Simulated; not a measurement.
**CH4F2Si: a few dozen steps of dynamics**

Aim: follow CH4F2Si for 50 steps at constant energy (300 K) and see how far bonds stretch and how energy moves between motion and potential.

The runs use an electronic-structure code, Gaussian basis; r2SCAN/def2-SVP.

### Step 1. The geometry

The structure was relaxed beforehand with PBE0-D4 in a triple-zeta def2 set.

SMILES `FC[SiH2]F`, 8 atoms, charge 0, spin multiplicity 1.

Atoms are counted from 1 here; the program's logs count them from 0.

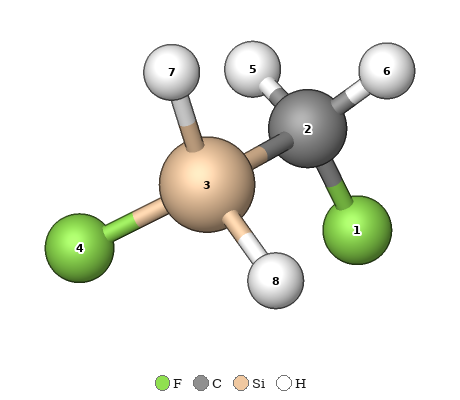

The structure; fluorine green, carbon grey, silicon light orange, hydrogen white; atoms are numbered from 1 in the order of the file.

### Step 2. Dynamics

in.yaml

```yaml
crystal:
  periodic: [false, false, false]
  atoms:
    - {symbol: F, position_ang: [-0.722585, 1.651526, -0.700917]}
    - {symbol: C, position_ang: [-0.227564, 0.871987, 0.336253]}
    - {symbol: Si, position_ang: [0.286248, -0.832236, -0.273438]}
    - {symbol: F, position_ang: [-1.008860, -1.674584, -0.683441]}
    - {symbol: H, position_ang: [-0.998126, 0.800210, 1.112206]}
    - {symbol: H, position_ang: [0.635336, 1.387643, 0.776193]}
    - {symbol: H, position_ang: [0.966978, -1.539066, 0.840635]}
    - {symbol: H, position_ang: [1.160671, -0.722581, -1.463290]}
basis:
  gaussian: {orbitals: def2-SVP}
hamiltonian: {xc: {name: r2SCAN}}
md: {timestep: 1 fs, n_steps: 50, ensemble: nve, temperature: 300, initial_velocities: maxwell_boltzmann, seed: 446}
```

Run with:

```
$ dft run in.yaml --threads 2 --pin off --events-out ev --progress --plain --max-ram 4352MiB
```

Log:

```text
Functional definition: r2SCAN
  name "r2SCAN"
  cite "Furness, Kaplan, Ning, Perdew & Sun, J. Phys. Chem. Lett. 11, 8208 (2020) doi:10.1021/acs.jpclett.0c02405"
  cite "Furness, Kaplan, Ning, Perdew & Sun, J. Phys. Chem. Lett. 11, 9248 (2020) doi:10.1021/acs.jpclett.0c03077"
  parent r2scan
  parameter k0 = 0.174
  parameter k1 = 0.065
  parameter a1 = 4.9479
  exchange = r2scan_x(k0 = k0, k1 = k1, a1 = a1)
  correlation = r2scan_c
882 factors; their error is unknown
mean field evaluation 1: about -14400.1231 eV, gradient 4.0e1 eV
mean field evaluation 2: about -14397.7013 eV, gradient 5.5e1 eV
mean field evaluation 4: about -14403.2689 eV, gradient 2.5e0 eV
mean field evaluation 8: about -14403.2839 eV, gradient 3.9e-2 eV
mean field evaluation 16: about -14403.2197 eV, gradient 2.7e-5 eV
mean field -14403.21972794 eV, -529.3085621488 hartree, gradient 2.7e-5 eV, S^2 0.000000; 0 other end points of the search recorded, 0 dependent functions left out
the calculation of the forces begins
reference -14403.21973609 eV, -529.3085624485 hartree; 21, 21 occupied and 59, 59 virtual orbitals, 882 factors
md step     0: t =     0.00 fs  T =   300.0 K  F+E_penalty+E_count = -14403.21972794 eV  E_kin = 0.232668 eV  conserved = -14402.98705994 eV  (25 SCF iters)
these checks for a lower state are left out or cut short: starts, cluster_reference, orbital_swaps, neighbouring_geometries, increment
882 factors; their error is unknown
mean field -14403.20699428 eV, -529.3080941955 hartree, gradient 1.2e-5 eV, S^2 0.000000; 0 other end points of the search recorded, 0 dependent functions left out
the calculation of the forces begins
reference -14403.20700244 eV, -529.3080944952 hartree; 21, 21 occupied and 59, 59 virtual orbitals, 882 factors
md step     1: t =     1.00 fs  T =   283.9 K  F+E_penalty+E_count = -14403.20699428 eV  E_kin = 0.220173 eV  conserved = -14402.98682122 eV  (28 SCF iters)
these checks for a lower state are left out or cut short: starts, cluster_reference, orbital_swaps, neighbouring_geometries, increment
882 factors; their error is unknown
mean field -14403.17758315 eV, -529.3070133562 hartree, gradient 1.4e-5 eV, S^2 0.000000; 0 other end points of the search recorded, 0 dependent functions left out
the calculation of the forces begins
reference -14403.17759130 eV, -529.3070136559 hartree; 21, 21 occupied and 59, 59 virtual orbitals, 882 factors
md step     2: t =     2.00 fs  T =   246.9 K  F+E_penalty+E_count = -14403.17758315 eV  E_kin = 0.191469 eV  conserved = -14402.98611379 eV  (28 SCF iters)
[... from here on, the SCF cycles and remarks between the steps are left out ...]
md step     3: t =     3.00 fs  T =   202.1 K  F+E_penalty+E_count = -14403.14228678 eV  E_kin = 0.156717 eV  conserved = -14402.98557001 eV  (28 SCF iters)
md step     4: t =     4.00 fs  T =   160.6 K  F+E_penalty+E_count = -14403.10984994 eV  E_kin = 0.124523 eV  conserved = -14402.98532696 eV  (28 SCF iters)
md step     5: t =     5.00 fs  T =   127.6 K  F+E_penalty+E_count = -14403.08426571 eV  E_kin = 0.098977 eV  conserved = -14402.98528886 eV  (29 SCF iters)
md step     6: t =     6.00 fs  T =   104.0 K  F+E_penalty+E_count = -14403.06606153 eV  E_kin = 0.080677 eV  conserved = -14402.98538492 eV  (28 SCF iters)
md step     7: t =     7.00 fs  T =    88.4 K  F+E_penalty+E_count = -14403.05394849 eV  E_kin = 0.068554 eV  conserved = -14402.98539421 eV  (30 SCF iters)
md step     8: t =     8.00 fs  T =    81.5 K  F+E_penalty+E_count = -14403.04830852 eV  E_kin = 0.063204 eV  conserved = -14402.98510415 eV  (30 SCF iters)
md step     9: t =     9.00 fs  T =    88.7 K  F+E_penalty+E_count = -14403.05363738 eV  E_kin = 0.068758 eV  conserved = -14402.98487921 eV  (30 SCF iters)
md step    10: t =    10.00 fs  T =   112.9 K  F+E_penalty+E_count = -14403.07286671 eV  E_kin = 0.087558 eV  conserved = -14402.98530903 eV  (30 SCF iters)
md step    11: t =    11.00 fs  T =   146.3 K  F+E_penalty+E_count = -14403.09952086 eV  E_kin = 0.113446 eV  conserved = -14402.98607519 eV  (29 SCF iters)
md step    12: t =    12.00 fs  T =   175.0 K  F+E_penalty+E_count = -14403.12217242 eV  E_kin = 0.135690 eV  conserved = -14402.98648232 eV  (29 SCF iters)
md step    13: t =    13.00 fs  T =   190.5 K  F+E_penalty+E_count = -14403.13425928 eV  E_kin = 0.147771 eV  conserved = -14402.98648868 eV  (29 SCF iters)
md step    14: t =    14.00 fs  T =   192.6 K  F+E_penalty+E_count = -14403.13559865 eV  E_kin = 0.149349 eV  conserved = -14402.98624977 eV  (29 SCF iters)
md step    15: t =    15.00 fs  T =   186.0 K  F+E_penalty+E_count = -14403.13012446 eV  E_kin = 0.144256 eV  conserved = -14402.98586798 eV  (29 SCF iters)
md step    16: t =    16.00 fs  T =   178.0 K  F+E_penalty+E_count = -14403.12367306 eV  E_kin = 0.138027 eV  conserved = -14402.98564579 eV  (29 SCF iters)
md step    17: t =    17.00 fs  T =   172.3 K  F+E_penalty+E_count = -14403.11943166 eV  E_kin = 0.133608 eV  conserved = -14402.98582405 eV  (26 SCF iters)
md step    18: t =    18.00 fs  T =   165.9 K  F+E_penalty+E_count = -14403.11478327 eV  E_kin = 0.128652 eV  conserved = -14402.98613124 eV  (29 SCF iters)
md step    19: t =    19.00 fs  T =   154.4 K  F+E_penalty+E_count = -14403.10566269 eV  E_kin = 0.119720 eV  conserved = -14402.98594253 eV  (30 SCF iters)
md step    20: t =    20.00 fs  T =   141.9 K  F+E_penalty+E_count = -14403.09532879 eV  E_kin = 0.110086 eV  conserved = -14402.98524310 eV  (30 SCF iters)
md step    21: t =    21.00 fs  T =   140.4 K  F+E_penalty+E_count = -14403.09388642 eV  E_kin = 0.108923 eV  conserved = -14402.98496343 eV  (30 SCF iters)
md step    22: t =    22.00 fs  T =   154.4 K  F+E_penalty+E_count = -14403.10525025 eV  E_kin = 0.119746 eV  conserved = -14402.98550400 eV  (28 SCF iters)
md step    23: t =    23.00 fs  T =   174.5 K  F+E_penalty+E_count = -14403.12149999 eV  E_kin = 0.135345 eV  conserved = -14402.98615498 eV  (29 SCF iters)
md step    24: t =    24.00 fs  T =   188.5 K  F+E_penalty+E_count = -14403.13257676 eV  E_kin = 0.146196 eV  conserved = -14402.98638085 eV  (29 SCF iters)
md step    25: t =    25.00 fs  T =   191.6 K  F+E_penalty+E_count = -14403.13478293 eV  E_kin = 0.148592 eV  conserved = -14402.98619050 eV  (29 SCF iters)
md step    26: t =    26.00 fs  T =   187.3 K  F+E_penalty+E_count = -14403.13108480 eV  E_kin = 0.145247 eV  conserved = -14402.98583768 eV  (29 SCF iters)
md step    27: t =    27.00 fs  T =   182.1 K  F+E_penalty+E_count = -14403.12689420 eV  E_kin = 0.141201 eV  conserved = -14402.98569311 eV  (29 SCF iters)
md step    28: t =    28.00 fs  T =   178.4 K  F+E_penalty+E_count = -14403.12429646 eV  E_kin = 0.138355 eV  conserved = -14402.98594098 eV  (29 SCF iters)
md step    29: t =    29.00 fs  T =   171.7 K  F+E_penalty+E_count = -14403.11945532 eV  E_kin = 0.133157 eV  conserved = -14402.98629842 eV  (29 SCF iters)
md step    30: t =    30.00 fs  T =   155.8 K  F+E_penalty+E_count = -14403.10706328 eV  E_kin = 0.120838 eV  conserved = -14402.98622507 eV  (29 SCF iters)
md step    31: t =    31.00 fs  T =   132.3 K  F+E_penalty+E_count = -14403.08826657 eV  E_kin = 0.102635 eV  conserved = -14402.98563146 eV  (30 SCF iters)
md step    32: t =    32.00 fs  T =   111.9 K  F+E_penalty+E_count = -14403.07188595 eV  E_kin = 0.086796 eV  conserved = -14402.98509034 eV  (30 SCF iters)
md step    33: t =    33.00 fs  T =   104.8 K  F+E_penalty+E_count = -14403.06631353 eV  E_kin = 0.081305 eV  conserved = -14402.98500832 eV  (30 SCF iters)
md step    34: t =    34.00 fs  T =   113.1 K  F+E_penalty+E_count = -14403.07306535 eV  E_kin = 0.087741 eV  conserved = -14402.98532482 eV  (30 SCF iters)
md step    35: t =    35.00 fs  T =   130.6 K  F+E_penalty+E_count = -14403.08713401 eV  E_kin = 0.101322 eV  conserved = -14402.98581215 eV  (26 SCF iters)
md step    36: t =    36.00 fs  T =   148.3 K  F+E_penalty+E_count = -14403.10102048 eV  E_kin = 0.114984 eV  conserved = -14402.98603657 eV  (29 SCF iters)
md step    37: t =    37.00 fs  T =   161.7 K  F+E_penalty+E_count = -14403.11125586 eV  E_kin = 0.125432 eV  conserved = -14402.98582353 eV  (29 SCF iters)
md step    38: t =    38.00 fs  T =   174.3 K  F+E_penalty+E_count = -14403.12077103 eV  E_kin = 0.135204 eV  conserved = -14402.98556714 eV  (29 SCF iters)
md step    39: t =    39.00 fs  T =   190.2 K  F+E_penalty+E_count = -14403.13320714 eV  E_kin = 0.147515 eV  conserved = -14402.98569241 eV  (29 SCF iters)
md step    40: t =    40.00 fs  T =   206.9 K  F+E_penalty+E_count = -14403.14661548 eV  E_kin = 0.160469 eV  conserved = -14402.98614696 eV  (29 SCF iters)
md step    41: t =    41.00 fs  T =   216.1 K  F+E_penalty+E_count = -14403.15408274 eV  E_kin = 0.167574 eV  conserved = -14402.98650883 eV  (29 SCF iters)
md step    42: t =    42.00 fs  T =   210.7 K  F+E_penalty+E_count = -14403.14990353 eV  E_kin = 0.163408 eV  conserved = -14402.98649583 eV  (28 SCF iters)
md step    43: t =    43.00 fs  T =   190.7 K  F+E_penalty+E_count = -14403.13408944 eV  E_kin = 0.147937 eV  conserved = -14402.98615277 eV  (28 SCF iters)
md step    44: t =    44.00 fs  T =   163.2 K  F+E_penalty+E_count = -14403.11219735 eV  E_kin = 0.126576 eV  conserved = -14402.98562143 eV  (28 SCF iters)
md step    45: t =    45.00 fs  T =   138.5 K  F+E_penalty+E_count = -14403.09266398 eV  E_kin = 0.107406 eV  conserved = -14402.98525768 eV  (28 SCF iters)
md step    46: t =    46.00 fs  T =   123.5 K  F+E_penalty+E_count = -14403.08114202 eV  E_kin = 0.095798 eV  conserved = -14402.98534397 eV  (28 SCF iters)
md step    47: t =    47.00 fs  T =   117.7 K  F+E_penalty+E_count = -14403.07676673 eV  E_kin = 0.091257 eV  conserved = -14402.98550957 eV  (29 SCF iters)
md step    48: t =    48.00 fs  T =   118.4 K  F+E_penalty+E_count = -14403.07721304 eV  E_kin = 0.091816 eV  conserved = -14402.98539754 eV  (29 SCF iters)
md step    49: t =    49.00 fs  T =   127.1 K  F+E_penalty+E_count = -14403.08378778 eV  E_kin = 0.098547 eV  conserved = -14402.98524111 eV  (29 SCF iters)
these checks for a lower state are left out or cut short: starts, cluster_reference, orbital_swaps, neighbouring_geometries, increment
882 factors; their error is unknown
mean field -14403.09848332 eV, -529.3041064912 hartree, gradient 1.7e-5 eV, S^2 0.000000; 0 other end points of the search recorded, 0 dependent functions left out
the calculation of the forces begins
reference -14403.09849147 eV, -529.3041067907 hartree; 21, 21 occupied and 59, 59 virtual orbitals, 882 factors
882 factors; their error is unknown
mean field evaluation 416: about -14403.0985 eV, gradient 1.4e-3 eV
mean field -14403.09848332 eV, -529.3041064912 hartree, gradient 1.7e-5 eV, S^2 0.000000; 1 other end points of the search recorded, 0 dependent functions left out
the calculation of the forces begins
reference -14403.09849147 eV, -529.3041067907 hartree; 21, 21 occupied and 59, 59 virtual orbitals, 882 factors
md step    50: t =    50.00 fs  T =   145.8 K  F+E_penalty+E_count = -14403.09848332 eV  E_kin = 0.113107 eV  conserved = -14402.98537610 eV  (26 SCF iters)
Total energy: -14403.09849147 eV, -529.3041067907 hartree
Atom 0 at    -0.680290     1.710102    -0.683162 Å, force    -0.877264     0.069134    -0.358093 eV/Å
Atom 1 at    -0.280996     0.862573     0.332370 Å, force     0.697124     0.571238     0.219007 eV/Å
Atom 2 at     0.273346    -0.820698    -0.303469 Å, force     0.346689    -0.009707     0.692225 eV/Å
Atom 3 at    -0.994740    -1.744691    -0.656558 Å, force    -0.562020    -0.337723    -0.316152 eV/Å
Atom 4 at    -1.040143     0.785934     1.175665 Å, force     0.529771     0.154392    -0.797921 eV/Å
Atom 5 at     0.632472     1.387889     0.708625 Å, force    -0.199376    -0.581837     0.562771 eV/Å
Atom 6 at     0.913551    -1.425910     0.899357 Å, force     0.169615    -0.080929    -0.049410 eV/Å
Atom 7 at     1.191845    -0.813679    -1.476241 Å, force    -0.104540     0.215433     0.047575 eV/Å
Dipole moment:     0.281544     0.035594     0.266807 e Å
```

It took 2 min on 2 threads of Arm Neoverse V1, shared host; peak memory 0.36 GiB.

### Step 3. The trajectory

One row in 4; energies are counted from the first frame:

```
time (fs)  T (K)  potential (meV)  conserved (meV)  C2–Si3 (Å)
      0.0    300              0.0             0.00       1.882
      4.0    161            109.9             1.73       1.917
      8.0     81            171.4             1.96       1.941
     12.0    175             97.6             0.58       1.948
     16.0    178             96.1             1.41       1.938
     20.0    142            124.4             1.82       1.924
     24.0    189             87.2             0.68       1.908
     28.0    178             95.4             1.12       1.893
     32.0    112            147.8             1.97       1.879
     36.0    148            118.7             1.02       1.858
     40.0    207             73.1             0.91       1.845
     44.0    163            107.5             1.44       1.851
     48.0    118            142.5             1.66       1.870
```

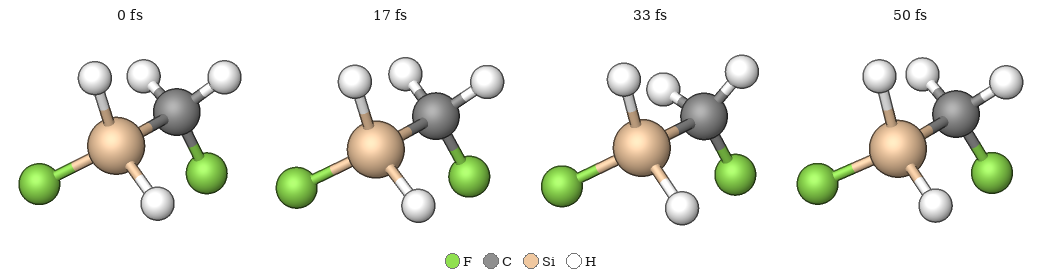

Four frames; sticks are those of the first frame.

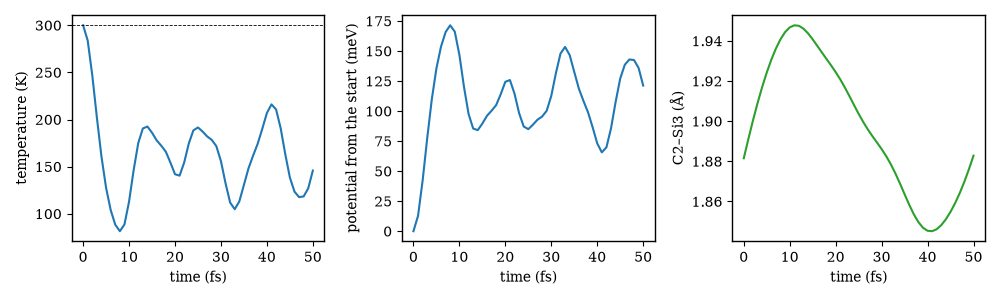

Temperature (the set value dashed), potential energy and the bond that swings most.

Positions (Å) and forces (eV/Å) at 50.0 fs:

```xyz
8

F    -0.680    1.710   -0.683   -0.877    0.069   -0.358
C    -0.281    0.863    0.332    0.697    0.571    0.219
Si    0.273   -0.821   -0.303    0.347   -0.010    0.692
F    -0.995   -1.745   -0.657   -0.562   -0.338   -0.316
H    -1.040    0.786    1.176    0.530    0.154   -0.798
H     0.632    1.388    0.709   -0.199   -0.582    0.563
H     0.914   -1.426    0.899    0.170   -0.081   -0.049
H     1.192   -0.814   -1.476   -0.105    0.215    0.048
```

### Step 4. What came out

| quantity | value |
| --- | --- |
| length | 50 steps of 1.0 fs |
| temperature, first and last frame | 300, 146 K |
| temperature, second half | mean 157 K, from 105 to 216 K |
| swing of the potential | 171 meV |
| largest change of the conserved energy | 2.18 meV |
| range of C2–Si3 | 1.845 to 1.948 Å |

The temperature starts at 300 K and ranges from 81 to 300 K; in so small a system it swings widely. The conserved energy moves by 2.18 meV, 1.3 % of the potential's swing, so the step is short enough for this stretch. C2–Si3 swings most, by 0.10 Å; no bond breaks. A run of 50 fs gives no averages.
